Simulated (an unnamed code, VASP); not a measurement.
## LiCl: VASP beside the unnamed code

One calculation is typed for both programs; each brings its own data sets and cutoff. How far apart do they land? The cell is a member of a volume series, scaled by 0.97 from a relaxed one, so a pressure remains.

Method: plane waves, with VASP 6.6.1 beside it; single point at LDA and single point at r2SCAN, in the unnamed code.

## (1) Set-up

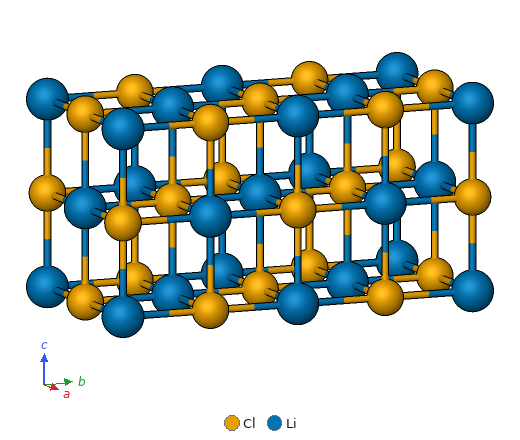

The cell as given, slightly off an axis (chlorine orange, lithium blue). 1×2×1 cells are drawn. This picture shows the conventional cell, with its axes. Some periodic images of atoms are drawn too.

## (2) VASP: single point, LDA

With cell and atoms fixed, the geometry can't cause a difference; cores, projectors, grids and the points listed under the comparison can.

Lines of VASP's logs that name or quote its potential files are left out.

The input asks for a relaxation, which ended at its first step since no free force or stress exceeded the threshold; so it serves as a single point.

The input, INCAR:

```
SYSTEM = LiCl
PREC = Accurate
ENCUT = 700
EDIFF = 1E-07
NELM = 100
ISMEAR = 0
SIGMA = 0.03
LREAL = .FALSE.
ALGO = Normal
GGA = CA
NBANDS = 11
LORBIT = 11
LWAVE = .FALSE.
LCHARG = .FALSE.
KPAR = 4
IBRION = 2
NSW = 50
ISIF = 4
EDIFFG = -0.002
```

The input, POSCAR:

```
LiCl
1.0
    0.0000000000      2.4554160510      2.4554160510
    2.4554160510      0.0000000000      2.4554160510
    2.4554160510      2.4554160510      0.0000000000
Cl Li
1 1
Direct
    0.5000000000      0.5000000000      0.5000000000
    0.0000000000      0.0000000000      0.0000000000
```

The input, KPOINTS:

```
Automatic mesh
0
Gamma
8 8 8
0 0 0
```

Potentials, in the order of the species: Cl and Li_sv (LDA family, release 64).

Launch:

```console
mpirun -np 4 vasp_std
```

Numbers of over 12 decimals in the logs are rounded to 6 here.

The program printed:

```text
[banner, memory and clock lines left out]
running    4 mpi-ranks, on    1 nodes
 distrk:  each k-point on    1 cores,    4 groups
 distr:  one band on    1 cores,    1 groups

 POSCAR found type information on POSCAR ClLi
 POSCAR found :  2 types and       2 ions
 LDA part: xc-table for (Slater(with rela. corr.)+CA(PZ))
 , standard interpolation
 POSCAR, INCAR and KPOINTS ok, starting setup
 FFT: planning ... GRIDC
 FFT: planning ... GRID_SOFT
 FFT: planning ... GRID
 WAVECAR not read
 entering main loop
       N       E                     dE             d eps       ncg     rms          rms(c)
DAV:   1     0.454546035245E+02    0.45455E+02   -0.52093E+03   638   0.105E+03
DAV:   2    -0.560435214768E+01   -0.51059E+02   -0.49217E+02   808   0.170E+02
DAV:   3    -0.809924351167E+01   -0.24949E+01   -0.24880E+01   844   0.391E+01
DAV:   4    -0.815872280749E+01   -0.59479E-01   -0.59426E-01   938   0.574E+00
DAV:   5    -0.815924820908E+01   -0.52540E-03   -0.52540E-03   812   0.537E-01    0.261E+00
DAV:   6    -0.809837690804E+01    0.60871E-01   -0.10630E-01   822   0.160E+00    0.180E+00
DAV:   7    -0.809085915989E+01    0.75177E-02   -0.30492E-02   925   0.951E-01    0.848E-01
DAV:   8    -0.809069521807E+01    0.16394E-03   -0.25139E-03   915   0.357E-01    0.119E-01
DAV:   9    -0.809067292692E+01    0.22291E-04   -0.99231E-05   777   0.712E-02    0.237E-02
DAV:  10    -0.809067928370E+01   -0.63568E-05   -0.65962E-06   805   0.205E-02    0.563E-03
DAV:  11    -0.809067920069E+01    0.83011E-07   -0.79115E-07   765   0.670E-03
   1 F= -.80906792E+01 E0= -.80906792E+01  d E =-.809068E+01
 curvature:   0.00 expect dE= 0.000E+00 dE for cont linesearch  0.000E+00
 trial: gam= 0.00000 g(F)=  0.964E-61 g(S)=  0.867E-33 ort = 0.000E+00 (trialstep = 0.100E+01)
 search vector abs. value=  0.100E-09
 reached required accuracy - stopping structural energy minimisation
```

Hardware: 4 MPI ranks of Intel Xeon 6975P-C (Granite Rapids), shared host.

Parts of OUTCAR (step 2):

```text
ion  position               nearest neighbor table
   1  0.500  0.500  0.500-   2 2.46   2 2.46   2 2.46   2 2.46   2 2.46   2 2.46
   2  0.000  0.000  0.000-   1 2.46   1 2.46   1 2.46   1 2.46   1 2.46   1 2.46

  LATTYP: Found a face centered cubic cell.
 ALAT       =     4.9108321020

 Subroutine GETGRP returns: Found 48 space group operations
 (whereof 48 operations were pure point group operations)

The static configuration has the point symmetry O_h .

 Found     29 irreducible k-points:

   k-points           NKPTS =     29   k-points in BZ     NKDIM =     29   number of bands    NBANDS=     11

   dimension x,y,z NGX =    30 NGY =   30 NGZ =   30
   dimension x,y,z NGXF=    60 NGYF=   60 NGZF=   60

   ENCUT  =  700.0 eV  51.45 Ry    7.17 a.u.   7.49  7.49  7.49*2*pi/ulx,y,z

   NELECT =      10.0000    total number of electrons

 k-points in reciprocal lattice and weights: Automatic mesh
   0.00000000  0.00000000  0.00000000       0.002
   0.12500000  0.00000000  0.00000000       0.016
   0.25000000  0.00000000  0.00000000       0.016
   0.37500000  0.00000000  0.00000000       0.016
   0.50000000  0.00000000  0.00000000       0.008
   0.12500000  0.12500000  0.00000000       0.012
   0.25000000  0.12500000  0.00000000       0.047
   0.37500000  0.12500000  0.00000000       0.047
   0.50000000  0.12500000  0.00000000       0.047
[...]
-0.37500000  0.50000000  0.12500000       0.023
  -0.25000000  0.50000000  0.25000000       0.012

 average (electrostatic) potential at core
       1 -95.7153       2 -63.5978

 E-fermi :   1.6672

 k-point     1 :       0.0000    0.0000    0.0000
  band No.  band energies     occupation
      1     -40.7690      2.00000
      2     -12.3078      2.00000
      3       1.5339      2.00000
      4       1.5339      2.00000
      5       1.5339      2.00000
      6       8.3680      0.00000
      7      13.3661      0.00000
      8      13.3661      0.00000
      9      13.3661      0.00000
     10      16.4043      0.00000
    ...

 k-point     2 :       0.1250    0.0000    0.0000
  band No.  band energies     occupation
      1     -40.7681      2.00000
      2     -12.2073      2.00000
      3       0.8868      2.00000
      4       1.4812      2.00000
      5       1.4812      2.00000
      6       8.8200      0.00000
      7      12.6094      0.00000
      8      13.3153      0.00000
      9      13.3153      0.00000
     10      14.7134      0.00000
    ...

 k-point     3 :       0.2500    0.0000    0.0000
  band No.  band energies     occupation
      1     -40.7658      2.00000
      2     -11.9467      2.00000
      3      -0.4055      2.00000
      4       1.3625      2.00000
      5       1.3625      2.00000
      6       8.9004      0.00000
      7      12.0934      0.00000
      8      12.0934      0.00000
      9      12.8861      0.00000
     10      15.6289      0.00000
    ...

  Total        0.2468024      0.2468024      0.2468024      0.0000000      0.0000000      0.0000000
  in kB       13.3553299     13.3553299     13.3553299      0.0000000      0.0000000      0.0000000
  external PRESSURE =      13.3553299 kB  Pullay stress =       0.0000000 kB

  energy-cutoff  :      700.00
  volume of cell :       29.61
      direct lattice vectors                 reciprocal lattice vectors
     0.000000000  2.455416051  2.455416051    -0.203631478  0.203631478  0.203631478
     2.455416051  0.000000000  2.455416051     0.203631478 -0.203631478  0.203631478
     2.455416051  2.455416051  0.000000000     0.203631478  0.203631478 -0.203631478

 POSITION                                       TOTAL-FORCE (eV/Angst)
 -----------------------------------------------------------------------------------
      2.45542      2.45542      2.45542        -0.000000     -0.000000      0.000000
      0.00000      0.00000      0.00000         0.000000      0.000000     -0.000000
 -----------------------------------------------------------------------------------
    total drift:                               -0.000000     -0.000000      0.000000

  FREE ENERGIE OF THE ION-ELECTRON SYSTEM (eV)
  ---------------------------------------------------
  free  energy   TOTEN  =        -8.0906792007 eV

  energy  without entropy=       -8.0906792007  energy(sigma->0) =       -8.09067920

 reached required accuracy - stopping structural energy minimisation

 total charge
# of ion       s       p       d       tot
------------------------------------------
    1        1.586   3.587   0.000   5.172
    2        2.012   0.061   0.000   2.073
--------------------------------------------------
tot          3.598   3.648   0.000   7.245

[... 3 further parts left out ...]
```

## (3) the unnamed code: single point, LDA

The unnamed code runs on its default PAW (the set named soft_2) files.

The same cell, functional (in two slightly different forms), mesh and smearing now go to the unnamed code, which takes its cutoff from its data sets.

The input, input.yaml:

```yaml
crystal:
  lattice:
    - [0.0, 2.45541605, 2.45541605]
    - [2.45541605, 0.0, 2.45541605]
    - [2.45541605, 2.45541605, 0.0]
  atoms:
    - { symbol: Cl, position: [0.5, 0.5, 0.5] }
    - { symbol: Li, position: [0.0, 0.0, 0.0] }
hamiltonian:
  xc: lda
  pseudopotentials: { kind: paw }
kpoints:
  mp_grid: { grid: [8, 8, 8] }
scf:
  occupations: { method: gaussian, width: 0.03 }
  n_extra_bands: 4
output:
  forces: true
  stress: true
  eigenvalues: true
```

Launch:

```console
dft run input.yaml --threads 2 --pin off --max-ram 4608MiB --backend cpu --events-out ev --progress --plain --runs-dir out
```

The program printed:

```text
scf.n_extra_bands = 4 over 5 filled bands (N_el = 10.0): the run solves 9 bands
Engine: dft, aarch64-unknown-linux-gnu
Pseudopotentials: kind: paw
Pseudopotential: Cl, paw, valence charge 7, recommended cutoff 420 eV (normal), Cl.paw
Pseudopotential: Li, paw, valence charge 3, recommended cutoff 420 eV (normal), Li.paw
Functional definition: SPW92
  exchange = slater_x
  correlation = pw_c
Crystal: 2 atoms, lattice volume = 29.608 Å³
Basis set: ecut = 420 eV, 561 PW (Γ)
Bands: 9, of which v1, the nominal top of the filled ones, is band 5 counted from 1 (4 counted from 0)
Symmetry: 48 space group operations
Space group: Fm-3m (ITA 225), of the structure as read, at distance tolerance 3.1e-5 Å
k-points: 29 of 512
Non-local potential: Cl, projectors of the file, l = 0: 2, l = 1: 2, l = 2: 2
Non-local potential: Li, projectors of the file, l = 0: 3, l = 1: 2, l = 2: 1
PAW form: soft (Blöchl's): semilocal exchange-correlation on the pseudo side does not see the compensation charge
PAW frozen core: Cl, regenerated for the run's functional, and the local potential with it (the file was generated under x = pbe(κ = 0.804, μ = 0.219515), c = pbe(β = 0.066725))
PAW one-centre angular grid: Cl, 110 points (default); XC on 64 Gauss nodes
PAW one-centre angular grid: Li, 110 points (default); XC on 64 Gauss nodes
Initial density: superposition of atomic densities (neutral atoms: chi_scale 0, normalization atom), corrected by the library's trained network
Initial wavefunctions: pseudopotential atomic-orbital guess
Functional: x = slater, c = lda
SCF iter   1: F=—  HF=-1249.479987 eV  |F-HF|=—  |Δ(HF+E_count)|=         —  Δρ=7.30e-3  dr2=1.09e-2  ethr=1.77e-3  ⟨swp⟩=5.2  Hψ=1809  notcnv=0
preconditioner: auto → none  [insulator: Δε(μ)=6.455 eV  Ē_g=14.481 eV  σ=0.030 eV  W_gap=1.00  n_scr=8 (ndim 8)  ℏωp=19.3 eV  f_vac=0.000  D(μ)=0.00/eV (n_scr^D=0)  ε∞_Penn≈2.8]
SCF iter   2: F=—  HF=-1249.473223 eV  |F-HF|=—  |Δ(HF+E_count)|=   6.76e-3  Δρ=3.20e-3  dr2=1.26e-3  ethr=1.09e-4  ⟨swp⟩=2.9  Hψ=750  notcnv=0
SCF iter   3: F=—  HF=-1249.472201 eV  |F-HF|=—  |Δ(HF+E_count)|=   1.02e-3  Δρ=5.61e-4  dr2=1.07e-4  ethr=1.26e-5  ⟨swp⟩=2.0  Hψ=494  notcnv=0
SCF iter   4: F=—  HF=-1249.472165 eV  |F-HF|=—  |Δ(HF+E_count)|=   3.58e-5  Δρ=9.61e-5  dr2=1.23e-6  ethr=1.07e-6  ⟨swp⟩=2.4  Hψ=362  notcnv=0
SCF iter   5: F=—  HF=-1249.472168 eV  |F-HF|=—  |Δ(HF+E_count)|=   2.76e-6  Δρ=5.51e-6  dr2=6.40e-9  ethr=1.23e-8  ⟨swp⟩=2.3  Hψ=394  notcnv=0
SCF iter   6: F=-1249.472168 eV  HF=-1249.472168 eV  |F-HF|=2.27e-12  |Δ(HF+E_count)|=   1.20e-9  Δρ=5.46e-7  dr2=2.22e-11  ethr=6.40e-11  ⟨swp⟩=1.2  Hψ=792  notcnv=0
SCF 1 converged in 6 iterations: F = -1249.472168 eV  dr2 = 2.22e-11
  greatest PAW one-centre occupation: 1.000 electrons in one spin orbital (limit 2), on the Li atom at site 1 (counted from 0), in its partial waves of l = 0
SCF converged after 6 iterations
Free energy (F): -1249.472168 eV
Harris-Foulkes:  -1249.472168 eV  (|F-HF|=2.27e-12)
Internal energy: -1249.472168 eV  (E = F + TS)
E sigma→0 (E₀):  -1249.472168 eV
Fermi energy:    5.977037 eV
--- Per-component energies (eV) ---
  E_band       = -93.154994
  E_kinetic    = 184.943046
  E_local      = -297.937873  (includes V_loc(G=0)·N_el)
  E_nonlocal   = -2.649150
  E_hartree    = 84.595856
  E_xc         = -117.739945
  E_vxc        = -136.878457  (∫ρ·V_xc dr)
  E_paw        = -643.901574  (= ΣΔE_a)
  E_vpaw       = -9.824419  (= ΣTr[D̂ρ^β])
  E_aug_tail   = 0.000123  (compensation charges beyond the density's cutoff)
  E_ewald      = -456.973142
  E_core_change = 0.190492  (= ΣΔE_core)
  E_smearing   = -0.000000  (= −TS)
  E_closure    = 0.000000  (closes the sum)
  Σ components = -1249.472168   (vs F -1249.472168, Δ=0.00e0)
--- Forces (eV/Å), atoms counted from 1 ---
  atom   1  Cl     0.00000000     0.00000000     0.00000000
  atom   2  Li    -0.00000000    -0.00000000    -0.00000000
  max |Σ_I F_I| component: 1.30e-30 eV/Å
--- Stress (GPa, compression-positive) ---
        1.427809       0.000000      -0.000000
        0.000000       1.427809       0.000000
       -0.000000       0.000000       1.427809
  P = ⅓ Tr σ = 1.4278 GPa (14.278 kbar)
--- Band table (eV; the first three rows and the last of 29) ---
  k-point 0: bands = ["-39.5597", "-11.1467", "2.7180", "2.7180", "2.7180", "9.5368", "14.3638", "14.3638", "14.3638"]
  k-point 1: bands = ["-39.5587", "-11.0467", "2.0707", "2.6653", "2.6653", "9.9896", "13.6703", "14.3396", "14.3396"]
  k-point 2: bands = ["-39.5564", "-10.7879", "0.7794", "2.5468", "2.5468", "10.0598", "13.1695", "13.1695", "14.0018"]
  k-point 28: bands = ["-39.5513", "-10.0190", "0.0059", "0.0059", "1.3898", "12.4712", "12.7936", "13.2314", "13.2314"]
```

Run time: 0.77 s. Hardware: 2 threads of Arm Neoverse N1, shared host; peak memory 0.24 GiB.

The run ends at a pressure of 1.43 GPa.

## (4) Side by side

Known differences besides the PAW data sets themselves: the two LDA forms differ slightly; the cutoff is 420 eV in the unnamed code and 700 eV in VASP; the unnamed code makes its cores anew for this functional, VASP keeps those of its LDA data sets. Total energies have different zeros and are not compared.

Compared:

```csv
quantity,unnamed code,VASP,difference
pressure (GPa),1.43,1.34,+0.09
gap on the k mesh (eV),6.518,6.545,-0.027
```

## (5) VASP: single point, LDA

With cell and atoms fixed, the geometry can't cause a difference; cores, projectors, grids and the points listed under the comparison can. The cell compared in this pair holds 31.44 Å³, against 29.61 Å³ for the pair before.

The input asks for a relaxation, which ended at its first step since no free force or stress exceeded the threshold; so it serves as a single point.

INCAR is that of step 2.

The input, POSCAR:

```
LiCl
1.0
    0.0000000000      2.5050337838      2.5050337838
    2.5050337838      0.0000000000      2.5050337838
    2.5050337838      2.5050337838      0.0000000000
Cl Li
1 1
Direct
    0.5000000000      0.5000000000      0.5000000000
    0.0000000000      0.0000000000      0.0000000000
```

KPOINTS is that of step 2.

Launch:

```console
mpirun -np 4 vasp_std
```

The program printed:

```text
[... set-up lines as in an earlier step ...]
 entering main loop
       N       E                     dE             d eps       ncg     rms          rms(c)
DAV:   1     0.490318703686E+02    0.49032E+02   -0.50067E+03   638   0.105E+03
DAV:   2    -0.549137766112E+01   -0.54523E+02   -0.50879E+02   814   0.168E+02
DAV:   3    -0.809553316687E+01   -0.26042E+01   -0.25971E+01   813   0.399E+01
DAV:   4    -0.816279491512E+01   -0.67262E-01   -0.67205E-01   891   0.631E+00
[...]
DAV:   9    -0.809214011338E+01    0.18261E-04   -0.98570E-05   790   0.733E-02    0.260E-02
DAV:  10    -0.809214796650E+01   -0.78531E-05   -0.73867E-06   789   0.212E-02    0.684E-03
DAV:  11    -0.809214786996E+01    0.96543E-07   -0.94964E-07   770   0.703E-03
   1 F= -.80921479E+01 E0= -.80921479E+01  d E =-.809215E+01
[...]
reached required accuracy - stopping structural energy minimisation
```

From OUTCAR (step 5):

```text
  Total       -0.2243316     -0.2243316     -0.2243316      0.0000000     -0.0000000      0.0000000
  in kB      -11.4322143    -11.4322143    -11.4322143      0.0000000     -0.0000000      0.0000000
  external PRESSURE =     -11.4322143 kB  Pullay stress =       0.0000000 kB

 POSITION                                       TOTAL-FORCE (eV/Angst)
 -----------------------------------------------------------------------------------
      2.50503      2.50503      2.50503         0.000000      0.000000      0.000000
      0.00000      0.00000      0.00000        -0.000000     -0.000000     -0.000000
 -----------------------------------------------------------------------------------
    total drift:                               -0.000000     -0.000000      0.000000

  FREE ENERGIE OF THE ION-ELECTRON SYSTEM (eV)
  ---------------------------------------------------
  free  energy   TOTEN  =        -8.0921478700 eV

  energy  without entropy=       -8.0921478700  energy(sigma->0) =       -8.09214787

[... 2 parts as in an earlier step ...]

[... 2 further parts left out ...]
[key lines of the parts left out:]
E-fermi :   1.3052
```

## (6) the unnamed code: single point, LDA

The same cell, functional (in two slightly different forms), mesh and smearing now go to the unnamed code, which takes its cutoff from its data sets.

The cell is a member of a volume series, scaled by 1.03 from a relaxed one, so a pressure remains.

input.yaml, the sections that differ from step 3:

```yaml
crystal:
  lattice:
    - [0.0, 2.50503378, 2.50503378]
    - [2.50503378, 0.0, 2.50503378]
    - [2.50503378, 2.50503378, 0.0]
  atoms:
    - { symbol: Cl, position: [0.5, 0.5, 0.5] }
    - { symbol: Li, position: [0.0, 0.0, 0.0] }
# hamiltonian, kpoints, scf, output: as in step 3
```

Launch:

```console
dft run input.yaml --threads 2 --pin off --max-ram 4608MiB --backend cpu --events-out ev --progress --plain --runs-dir out
```

The program printed:

```text
[...]
Crystal: 2 atoms, lattice volume = 31.439 Å³
Basis set: ecut = 420 eV, 609 PW (Γ)
Bands: 9, of which v1, the nominal top of the filled ones, is band 5 counted from 1 (4 counted from 0)
Symmetry: 48 space group operations
[...]
k-points: 29 of 512
[...]
Free energy (F): -1249.473521 eV
[...]
Internal energy: -1249.473521 eV  (E = F + TS)
E sigma→0 (E₀):  -1249.473521 eV
Fermi energy:    5.338498 eV
[...]
--- Stress (GPa, compression-positive) ---
       -1.057671       0.000000       0.000000
        0.000000      -1.057671      -0.000000
        0.000000      -0.000000      -1.057671
  P = ⅓ Tr σ = -1.0577 GPa (-10.577 kbar)
--- Band table (eV; the first three rows and the last of 29) ---
[...]
[key lines of the parts left out:]
SCF converged after 6 iterations
```

Elapsed: 0.76 s, on 2 threads; peak memory 0.24 GiB; 1.1 s of CPU time.

The run ends at a pressure of -1.06 GPa.

## (7) Differences

The two programs side by side:

```csv
quantity,unnamed code,VASP,difference
pressure (GPa),-1.06,-1.14,+0.09
gap on the k mesh (eV),6.415,6.429,-0.014
```

[end of part 1 of 2]

[Lines on the potential files, build, host, timing and source positions are cut from VASP's logs without a mark.]

[Logs are printed without paths, hosts, clocks, repeated set-up lines and the standing remarks that a program may print on its own settings, such as how far it seeks lower states.]

[Hosts, paths, dates, database ids (printed as entryN), source tags and the programs' standing remarks are cut or masked in the printed files.]
